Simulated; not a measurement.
**ScF3 (Pm-3m): phonon inputs changed**

Which inputs matter for the phonons of ScF3 (Pm-3m), and which break the run?

Main program and level: unnamed code; DFT LDA, scalar-relativistic, plane waves, PAW.

### Step 1. Set-up

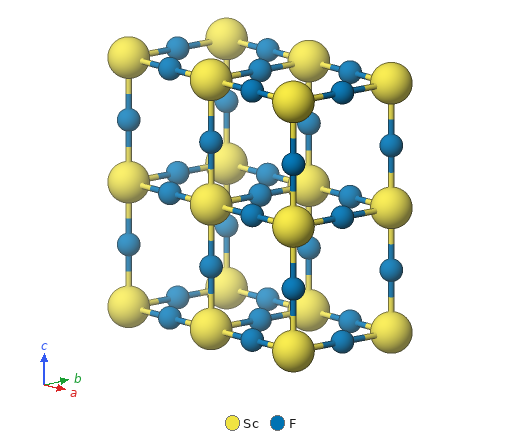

Start, viewed from a free direction; scandium yellow, fluorine blue. 2×1×2 cells are drawn. Some periodic images of atoms are drawn too.

### Step 2. Modes at Γ

The cell comes from relaxations at this level that are not shown. The zone centre is the only wavevector solved here; it holds the modes that light can see, as far as symmetry allows. The response to a homogeneous field gives the Born charges and the dielectric tensor, and its change with displacement the Raman tensors.

input.yaml reads:

```yaml
crystal:
  lattice:
    - [3.9728884794, 0.0, 0.0]
    - [0.0, 3.9728884794, 0.0]
    - [0.0, 0.0, 3.9728884794]
  atoms:
    - { symbol: Sc, position: [0.0, 0.0, 0.0] }
    - { symbol: F, position: [0.5, 0.0, 0.0] }
    - { symbol: F, position: [0.0, 0.5, 0.0] }
    - { symbol: F, position: [0.0, 0.0, 0.5] }
kpoints:
  mp_grid: { grid: [8, 8, 8] }
hamiltonian:
  xc: lda
scf:
  occupations: { method: fixed }
output:
  eigenvalues: true
phonons:
  method: dfpt
  dielectric: true
  rigid_motions: translations
  raman: true
```

Started as:

```bash
$ dft run input.yaml --threads 4 --pin off --max-ram 7168MiB --backend cpu --events-out ev --progress --plain --runs-dir out
```

Numbers of over 12 decimals in the logs are rounded to 6 here.

Output:

```text
Engine: dft, aarch64-unknown-linux-gnu
Pseudopotentials: kind: paw
Pseudopotential: Sc, paw, valence charge 11, recommended cutoff 420 eV (normal), Sc.paw
Pseudopotential: F, paw, valence charge 7, recommended cutoff 420 eV (normal), F.paw
Functional definition: SPW92
  exchange = slater_x
  correlation = pw_c
Crystal: 4 atoms, lattice volume = 62.707 Å³
Basis set: ecut = 420 eV, 1237 PW (Γ), exchange–correlation on 54×54×54 points (8 copies of the dense FFT grid, shifted against one another)
Bands: 20, of which v1, the nominal top of the filled ones, is band 16 counted from 1 (15 counted from 0)
Symmetry: 48 space group operations
k-points: 170 of 512 (irreducible under 2 space group operations, time reversal used)
Non-local potential: Sc, projectors of the file, l = 0: 3, l = 1: 2, l = 2: 3, l = 3: 1
Non-local potential: F, projectors of the file, l = 0: 2, l = 1: 2, l = 2: 1
PAW form: soft (Blöchl's): semilocal exchange-correlation on the pseudo side does not see the compensation charge
PAW frozen core: Sc, regenerated for the run's functional, and the local potential with it (the file was generated under x = pbe(κ = 0.804, μ = 0.219515), c = pbe(β = 0.066725))
PAW frozen core: F, regenerated for the run's functional, and the local potential with it (the file was generated under x = pbe(κ = 0.804, μ = 0.219515), c = pbe(β = 0.066725))
PAW one-centre angular grid: Sc, 590 points (default); XC on 64 Gauss nodes
PAW one-centre angular grid: F, 110 points (default); XC on 64 Gauss nodes
Initial density: superposition of atomic densities (neutral atoms: chi_scale 0, normalization atom), corrected by the library's trained network
Initial wavefunctions: pseudopotential atomic-orbital guess
Functional: x = slater, c = lda
SCF iter   1: F=—  HF=-4477.845860 eV  |F-HF|=—  |Δ(HF+E_count)|=         —  Δρ=1.84e-2  dr2=1.52e-1  ethr=1.77e-3  ⟨swp⟩=3.6  Hψ=14073  notcnv=0  defer=206
preconditioner: auto → Resta (q_TF=auto, 2.439 Å⁻¹)  ε∞=3.3  [insulator: Δε(μ)=6.054 eV  Ē_g=17.120 eV  n_scr=18 (ndim 8)  ℏωp=25.7 eV  f_vac=0.285  ε∞_Penn≈3.3]
SCF iter   2: F=—  HF=-4477.806455 eV  |F-HF|=—  |Δ(HF+E_count)|=   3.94e-2  Δρ=5.86e-3  dr2=8.32e-3  ethr=4.76e-4  ⟨swp⟩=2.0  Hψ=6665  notcnv=0  defer=273
SCF iter   3: F=—  HF=-4477.803993 eV  |F-HF|=—  |Δ(HF+E_count)|=   2.46e-3  Δρ=1.94e-3  dr2=1.28e-3  ethr=2.60e-5  ⟨swp⟩=2.0  Hψ=5326  notcnv=0  defer=290
SCF iter   4: F=—  HF=-4477.803607 eV  |F-HF|=—  |Δ(HF+E_count)|=   3.87e-4  Δρ=3.17e-4  dr2=4.82e-5  ethr=4.01e-6  ⟨swp⟩=2.6  Hψ=6227  notcnv=0  defer=319
SCF iter   5: F=—  HF=-4477.803603 eV  |F-HF|=—  |Δ(HF+E_count)|=   3.52e-6  Δρ=3.86e-5  dr2=1.26e-6  ethr=1.51e-7  ⟨swp⟩=2.0  Hψ=5077  notcnv=0  defer=18
SCF iter   6: F=—  HF=-4477.803605 eV  |F-HF|=—  |Δ(HF+E_count)|=   1.46e-6  Δρ=1.18e-5  dr2=1.15e-7  ethr=3.92e-9  ⟨swp⟩=2.4  Hψ=5213  notcnv=0  defer=8
SCF iter   7: F=—  HF=-4477.803605 eV  |F-HF|=—  |Δ(HF+E_count)|=   1.21e-7  Δρ=2.74e-6  dr2=5.62e-9  ethr=3.59e-10  ⟨swp⟩=2.4  Hψ=5777  notcnv=0  defer=8
SCF iter   8: F=-4477.803605 eV  HF=-4477.803605 eV  |F-HF|=6.55e-11  |Δ(HF+E_count)|=   1.67e-8  Δρ=3.82e-7  dr2=6.22e-11  ethr=1.00e-12  ⟨swp⟩=6.1  Hψ=20623  notcnv=0
SCF 1 converged in 8 iterations: F = -4477.803605 eV  dr2 = 6.22e-11
  greatest PAW one-centre occupation: 0.998 electrons in one spin orbital (limit 2), on the Sc atom at site 0 (counted from 0), in its partial waves of l = 0
DFPT response loops at Γ: preconditioner auto → none (the input reference at scf.mixing.eps_inf says where Resta's filter doesn't serve); β = 0.50; Broyden in place of MSR1
── the response to a field inside a basis, on 8×8×8 k-points: an SCF that follows is theirs, and a resumed run solves both again ──
Bands: 17, of which v1, the nominal top of the filled ones, is band 16 counted from 1 (15 counted from 0)
k-points: 20 of 512
Initial density: handed on by an earlier stage of this run
Initial wavefunctions: pseudopotential atomic-orbital guess (no wavefunctions were taken with the density)
Eigensolver: Dense (20 Hₖ)
SCF iter   1: F=—  HF=-4477.806210 eV  |F-HF|=—  |Δ(HF+E_count)|=         —  Δρ=8.29e-4  dr2=7.57e-5  ethr=1.00e-1
preconditioner: auto → Resta (q_TF=auto, 2.439 Å⁻¹)  ε∞=3.4  [insulator: Δε(μ)=6.459 eV  Ē_g=16.598 eV  n_scr=18 (ndim 8)  ℏωp=25.7 eV  f_vac=0.281  ε∞_Penn≈3.4]
SCF iter   2: F=—  HF=-4477.806177 eV  |F-HF|=—  |Δ(HF+E_count)|=   3.25e-5  Δρ=3.14e-4  dr2=2.22e-5  ethr=2.37e-7
SCF iter   3: F=—  HF=-4477.806171 eV  |F-HF|=—  |Δ(HF+E_count)|=   5.84e-6  Δρ=1.57e-4  dr2=2.66e-6  ethr=6.93e-8
SCF iter   4: F=—  HF=-4477.806170 eV  |F-HF|=—  |Δ(HF+E_count)|=   1.13e-6  Δρ=6.82e-6  dr2=2.90e-8  ethr=8.33e-9
SCF iter   5: F=—  HF=-4477.806170 eV  |F-HF|=—  |Δ(HF+E_count)|=   6.32e-9  Δρ=1.86e-6  dr2=3.70e-9  ethr=9.07e-11
SCF iter   6: F=—  HF=-4477.806170 eV  |F-HF|=—  |Δ(HF+E_count)|=  6.18e-10  Δρ=4.04e-7  dr2=1.61e-10  ethr=1.16e-11
SCF iter   7: F=-4477.806170 eV  HF=-4477.806170 eV  |F-HF|=1.64e-11  |Δ(HF+E_count)|=  1.96e-10  Δρ=1.01e-7  dr2=6.59e-12  ethr=1.00e-12
SCF 1 converged in 7 iterations: F = -4477.806170 eV  dr2 = 6.59e-12
DFPT response loops at Γ: mixed as the last ones told, above
DFPT response loops at Γ: mixed as the last ones told, above
DFPT response loops at Γ: mixed as the last ones told, above
SCF converged after 8 iterations
Free energy (F): -4477.803605 eV
Harris-Foulkes:  -4477.803605 eV  (|F-HF|=6.55e-11)
Internal energy: -4477.803605 eV  (E = F + TS)
E sigma→0 (E₀):  -4477.803605 eV
Fermi energy:    -0.378234 eV
--- Per-component energies (eV) ---
  E_band       = -389.211428
  E_kinetic    = 878.511452
  E_local      = -3346.646575  (includes V_loc(G=0)·N_el)
  E_nonlocal   = 307.732052
  E_hartree    = 1259.607111
  E_xc         = -338.016993
  E_vxc        = -432.650434  (∫ρ·V_xc dr)
  E_paw        = -1470.936588  (= ΣΔE_a)
  E_vpaw       = -315.378102  (= ΣTr[D̂ρ^β])
  E_aug_tail   = 0.006079  (compensation charges beyond the density's cutoff)
  E_ewald      = -1768.704822
  E_core_change = 0.644678  (= ΣΔE_core)
  E_smearing   = -0.000000  (= −TS)
  E_closure    = 0.000000  (closes the sum)
  Σ components = -4477.803605   (vs F -4477.803605, Δ=0.00e0)
--- Band table (eV; the first three rows and the last of 170) ---
  k-point 0: bands = [... 12 lower, -0.9946, -0.9203, -0.9203, -0.9203, 5.9848, 5.9848, 5.9848, 7.3323]
  k-point 1: bands = [... 12 lower, -1.0593, -1.0150, -0.9366, -0.9366, 5.9912, 6.1281, 6.1281, 7.5427]
  k-point 2: bands = [... 12 lower, -1.2550, -1.0623, -0.9409, -0.9409, 6.0070, 6.4721, 6.4721, 7.8973]
  k-point 169: bands = [... 12 lower, -2.7830, -0.3782, -0.3782, -0.3782, 7.7329, 7.7329, 7.7329, 10.7990]
--- Phonons (Γ-DFPT): 3 representative perturbations + reference, on 170 of 512 k-points (Σ response iterations 10) ---
  k mesh reduced under 2 symmetry operations, with k and −k counted as one. Each operation leaves every solved perturbation unchanged. A smaller set is not considered because the run solves the response to a homogeneous field
  ASR residual: 2.417e-4 → 0.000e0 eV/Å²; symmetrization residual: 2.952e-6 eV/Å²
  ASR residual per site (eV/Å²): 2.42e-4 2.12e-4 2.12e-4 2.12e-4
  Γ frequencies (cm⁻¹): 0.00 0.00 0.00 124.10 124.10 124.10 187.51 187.51 187.51 487.73 487.73 487.73
  ε∞ (high-frequency dielectric tensor):
        2.276556    -0.000000     0.000000
       -0.000000     2.276556     0.000000
        0.000000     0.000000     2.276556
  ε⁰ (static dielectric tensor: ions relaxed, cell fixed):
        7.952043    -0.000000     0.000000
       -0.000000     7.952043     0.000000
        0.000000     0.000000     7.952043
  ε⁰ − ε∞ (ionic part):
        5.675487    -0.000000     0.000000
       -0.000000     5.675487     0.000000
        0.000000     0.000000     5.675487
  softest optical mode at Γ: 124.10 cm⁻¹; the repairs (sum rule, projections) moved no ω² at Γ by more than (1.88 cm⁻¹)²
  Born effective charges Z* (e; rows j = field, columns β = displacement):
    site 0:
         3.97803   -0.00000    0.00000
        -0.00000    3.97803    0.00000
         0.00000   -0.00000    3.97803
    site 1:
        -2.69888    0.00000    0.00000
         0.00000   -0.63958    0.00000
         0.00000   -0.00000   -0.63958
    site 2:
        -0.63958   -0.00000    0.00000
         0.00000   -2.69888    0.00000
         0.00000   -0.00000   -0.63958
    site 3:
        -0.63958    0.00000    0.00000
        -0.00000   -0.63958    0.00000
         0.00000    0.00000   -2.69888
  Z* charge neutrality: 3.024e-5 e pre-enforcement
  k-mesh period / interband length: 31.8 Å / 1.09 Å = 29.05 at k = (0.0000, 0.0000, 0.0000), direct gap 6.905 eV — 14 or more, which is no proof of convergence
  Raman tensors (in the event stream and the table raman_tensors.tsv): an entry may err by 2.9e-4 Å², one of the second-order susceptibility by 4.2e-20 pm/V (basis, points and sum rule); their sum over the sites missed zero by 5.264e-21 Å² ahead of its enforcement
  optical modes at Γ without the LO–TO term, one row a degenerate level:
      ω (cm⁻¹)  modes    IR ((D/Å)²/amu)  static Raman (Å⁴/amu)  depolarisation
        124.10      3             0.0000                 0.0000               —
        187.51      3            11.3083                 0.0000               —
        487.73      3            42.5711                 0.0000               —
  optical modes at Γ + LO–TO along q̂ = [1.0000, 0.0000, 0.0000]:
      ω (cm⁻¹)  modes    IR ((D/Å)²/amu)  static Raman (Å⁴/amu)  depolarisation
        124.10      3             0.0000                 0.0000               —
        187.51      2             7.5389                 0.0000               —
        246.56      1             0.7237                 0.0000               —
        487.73      2            28.3808                 0.0000               —
        693.23      1            17.2361                 0.0000               —
  optical modes at Γ + LO–TO along q̂ = [0.0000, 1.0000, 0.0000]:
      ω (cm⁻¹)  modes    IR ((D/Å)²/amu)  static Raman (Å⁴/amu)  depolarisation
        124.10      3             0.0000                 0.0000               —
        187.51      2             7.5389                 0.0000               —
        246.56      1             0.7237                 0.0000               —
        487.73      2            28.3808                 0.0000               —
        693.23      1            17.2361                 0.0000               —
  optical modes at Γ + LO–TO along q̂ = [0.0000, 0.0000, 1.0000]:
      ω (cm⁻¹)  modes    IR ((D/Å)²/amu)  static Raman (Å⁴/amu)  depolarisation
        124.10      3             0.0000                 0.0000               —
        187.51      2             7.5389                 0.0000               —
        246.56      1             0.7237                 0.0000               —
        487.73      2            28.3808                 0.0000               —
        693.23      1            17.2361                 0.0000               —
```

Elapsed: 3.9 min, on 4 threads of Arm Neoverse N1, shared host; peak memory 1 GiB; 11 min of CPU time.

The column dr2 measures how far the density is from self-consistency, as an energy; F and HF (Harris–Foulkes) agree once it is small.

This step gave:

| Item | Value |
| --- | --- |
| gap on the k-mesh | 6.363 eV |
| volume per atom | 15.68 Å³ |
| sum-rule residual before enforcement | 2.42e-4 eV/Å² |
| miss of the charge sum rule | 3.02e-5 e |
| point group | m-3m |
| highest optical mode at the zone centre (no LO-TO term) | 487.7 cm⁻¹ |
| lowest optical zone-centre mode | 124.1 cm⁻¹ |
| mean high-frequency dielectric constant | 2.277 |
| largest Born charge (third of the trace) | 3.978 e |
| mean static dielectric constant | 7.952 |
| top of the zone-centre spectrum with the field | 693.2 cm⁻¹ |

Without the LO-TO term. Patterns of degenerate modes are one choice out of their space. The modes at Γ (shares of kinetic energy by element, %):

| mode | frequency (cm⁻¹) | symmetry | Sc % | F % |
| --- | --- | --- | --- | --- |
| 1 | 0.0 | acoustic | 44 | 56 |
| 2 | 0.0 | acoustic | 44 | 56 |
| 3 | 0.0 | acoustic | 44 | 56 |
| 4 | 124.1 | T2u | 0 | 100 |
| 5 | 124.1 | T2u | 0 | 100 |
| 6 | 124.1 | T2u | 0 | 100 |
| 7 | 187.5 | T1u | 36 | 64 |
| 8 | 187.5 | T1u | 36 | 64 |
| 9 | 187.5 | T1u | 36 | 64 |
| 10 | 487.7 | T1u | 20 | 80 |
| 11 | 487.7 | T1u | 20 | 80 |
| 12 | 487.7 | T1u | 20 | 80 |

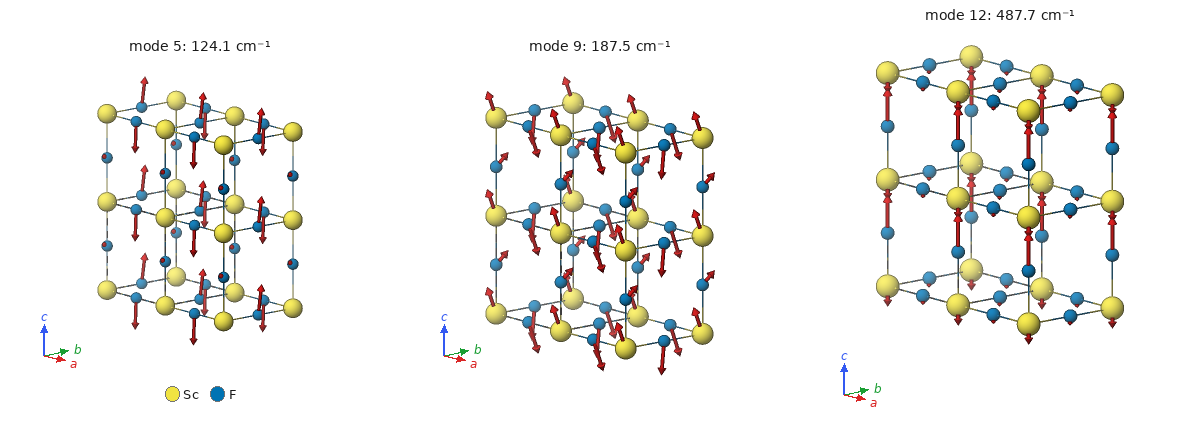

Displacement patterns of modes 5, 9 and 12 at Γ; arrows are exaggerated. 2×1×2 cells are drawn. Some periodic images of atoms are drawn too.

Before it was imposed, the acoustic sum rule was missed by 2.4e-4 eV/Å² and the charge sum rule by 3.0e-5 e. Small misses are needed for a sound result but don't prove that mesh and cutoff are converged. The lowest optical mode is real, 124 cm⁻¹.

### Step 3. Test: a path without a q mesh

The change under test: a path without a q mesh. Against the base run the input also has no field response, no Raman tensors and a cap on SCF iterations.

Changes to input.yaml since step 2:

```diff
@@ -16,2 +16,3 @@
   occupations: { method: fixed }
+  max_iter: 100
 output:
@@ -20,4 +21,2 @@
   method: dfpt
-  dielectric: true
-  rigid_motions: translations
-  raman: true
+  qpath: { path: [[0, 0, 0], [0.5, 0, 0]], npoints: 10 }
```

Output:

```text
Error: invalid value for `phonons.qpath`: set with method: dfpt but no qmesh — the dispersion is interpolated from the force constants that qmesh's solves give; without qmesh the run has at most the zone centre's force constants, and it interpolates nothing from them; set qmesh ([4, 4, 4], say), the mesh of wave vectors that is solved, alongside qpath
```

The job ended after 0.04 s (4 threads; peak memory 0.031 GiB).

The program refused the input before any cycle.

The program's message: “Error: invalid value for `phonons.qpath`: set with method: dfpt but no qmesh — the dispersion is interpolated from the force constants that qmesh's solves give; without qmesh the run has at most the z …”

The fault put into the input: a path without a q mesh.

### Step 4. Test: spin polarisation on

The change under test: spin polarisation on. A non-magnetic cell should fall back to the same result. Against the base run the input also has no field response, no Raman tensors and Gaussian smearing of 0.05 eV.

input.yaml reads:

```yaml
crystal:
  lattice:
    - [3.9728884794, 0.0, 0.0]
    - [0.0, 3.9728884794, 0.0]
    - [0.0, 0.0, 3.9728884794]
  atoms:
    - { symbol: Sc, position: [0.0, 0.0, 0.0], spin: 1.0 }
    - { symbol: F, position: [0.5, 0.0, 0.0] }
    - { symbol: F, position: [0.0, 0.5, 0.0] }
    - { symbol: F, position: [0.0, 0.0, 0.5] }
kpoints:
  mp_grid: { grid: [8, 8, 8] }
hamiltonian:
  xc: lda
scf:
  occupations: { method: gaussian, width: 0.05 }
output:
  eigenvalues: true
  populations: true
magnetization:
  spin_polarized: true
phonons:
  method: dfpt
```

Output:

```text
zone centre: on kpoints.mp_grid the ground state, and the responses unless they are solved on pairs of k-points, stand on 125 of the mesh's 512 k-points, reduced under 8 symmetry operations, with k and −k counted as one. Each operation leaves every solved displacement unchanged or reverses it
[...]
Crystal: 4 atoms, lattice volume = 62.707 Å³
Basis set: ecut = 420 eV, 1237 PW (Γ), exchange–correlation on 54×54×54 points (8 copies of the dense FFT grid, shifted against one another)
Bands: 21, of which v1, the nominal top of the filled ones, is band 16 counted from 1 (15 counted from 0)
Symmetry: 48 space group operations
[...]
k-points: 35 of 512
[...]
Starting moments: Σ|m| = 1 μB on 1 of 4 sites
[...]
SCF 1 converged in 10 iterations: F = -4477.803605 eV  dr2 = 1.07e-10
[...]
Bands: 20, of which v1, the nominal top of the filled ones, is band 16 counted from 1 (15 counted from 0)
k-points: 125 of 512 (irreducible under 8 space group operations)
[...]
Stability of the state it starts from, as read at its close in the collinear treatment: not read negative (Ritz values of 1 − χ₀K, real part plus size of imaginary part, from 0.96 to 1.0, by its mixing steps under the symmetry group of the SCF that read it); its run was given moments
iter 1 solved again at ethr=1.84e-7 eV; its pass at ethr=3.10e-3 eV (dr2=5.90e-5 eV) is discarded
SCF iter   1: F=—  HF=-4477.803604 eV  |F-HF|=—  |Δ(HF+E_count)|=         —  Δρ=3.48e-7 (↑3.48e-7 ↓3.48e-7)  dr2=1.34e-10  dr2_m=0.00e0  M=0.000 μB ∫|m|=0.000 μB  β_m=0.30  ethr=1.84e-7  ⟨swp⟩=3.0  Hψ=16743  notcnv=0
eigensolver tolerance schedule: the retry pair's looser diagonalisation over-reported the residual by 440973.78 of it (diagonalisation noise at an unbounded share of the residual, at the tolerance the schedule requests for it); recorded, not acted on — ethr = c·dr2/N_el stays at c = 1.0e-1
[...]
spin=Collinear: Resta preconditioning applied to the charge; magnetization (m = ρ↑ − ρ↓) channel mixes plain (no charge-response kernel on spin).
SCF iter   2: F=—  HF=-4477.803605 eV  |F-HF|=—  |Δ(HF+E_count)|=   4.80e-7  Δρ=1.86e-7 (↑1.86e-7 ↓1.86e-7)  dr2=8.56e-11  dr2_m=0.00e0  M=0.000 μB ∫|m|=0.000 μB  β_m=0.34  ethr=1.00e-12  ⟨swp⟩=3.3  Hψ=6382  notcnv=0
[...]
SCF iter   4: F=-4477.803605 eV  HF=-4477.803605 eV  |F-HF|=4.55e-12  |Δ(HF+E_count)|=  4.27e-11  Δρ=4.07e-8 (↑4.07e-8 ↓4.07e-8)  dr2=4.13e-12  dr2_m=0.00e0  M=0.000 μB ∫|m|=0.000 μB  ethr=1.00e-12  ⟨swp⟩=4.0  Hψ=9986  notcnv=0
SCF 2 converged in 4 iterations: F = -4477.803605 eV  dr2 = 4.13e-12
[...]
SCF converged after 4 iterations
Magnetization: 0.0000 μB (16.0000 up, 16.0000 down)
Absolute magnetization: 0.0000 μB (∫|ρ↑−ρ↓|)
[...]
Per-site moments (μB) at R_I (Å): [(0.0, 0.819408), (0.0, 0.819408), (0.0, 0.819408), (0.0, 0.819408)]
Free energy (F): -4477.803605 eV
[...]
Internal energy: -4477.803605 eV  (E = F + TS)
E sigma→0 (E₀):  -4477.803605 eV
Fermi energy:    2.803289 eV
[...]
--- Band table (eV; the first three rows and the last of 250) ---
  k-point 0 ↑: bands = [... 12 lower, -0.9946, -0.9203, -0.9203, -0.9203, 5.9848, 5.9848, 5.9848, 7.3323]
  k-point 1 ↑: bands = [... 12 lower, -1.0593, -1.0150, -0.9366, -0.9366, 5.9912, 6.1281, 6.1281, 7.5427]
  k-point 2 ↑: bands = [... 12 lower, -1.2550, -1.0623, -0.9409, -0.9409, 6.0070, 6.4721, 6.4721, 7.8973]
  k-point 124 ↓: bands = [... 12 lower, -2.7830, -0.3782, -0.3782, -0.3782, 7.7329, 7.7329, 7.7329, 10.7990]
[...]
ASR residual: 2.570e-5 → 0.000e0 eV/Å²; symmetrization residual: 3.749e-6 eV/Å²
  ASR residual per site (eV/Å²): 2.57e-5 1.02e-5 1.02e-5 1.02e-5
[...]
non-analytic LO–TO correction: not included (Born effective charges unavailable; polar crystals: no LO–TO splitting at Γ)
--- Löwdin populations: 4 sites ---
  site symbol       q [e]    m [muB]
     0     Sc      9.6219     0.0000
     1      F      7.4353     0.0000
     2      F      7.4353     0.0000
     3      F      7.4353     0.0000
  spilling = 0.002253 (of n_electrons = 32.000000)
```

Wall time 67 s (4 threads); peak memory 0.99 GiB; 3.4 min of CPU time.

Numbers from this step:

| Item | Value |
| --- | --- |
| gap by spin | 6.363, 6.363 eV |
| sum-rule residual before enforcement | 2.57e-5 eV/Å² |

Without the LO-TO term. Patterns of degenerate modes are one choice out of their space. The modes at Γ (shares of kinetic energy by element, %):

(Unchanged from step 2.)

With spin polarisation on the modes at Γ move by less than 0.1 cm⁻¹.

[end of part 1 of 2]

[Logs are printed without paths, hosts, clocks, repeated set-up lines and the standing remarks that a program may print on its own settings, such as how far it seeks lower states.]

[Hosts, paths, dates, database ids (printed as entryN), source tags and the programs' standing remarks are cut or masked in the printed files.]
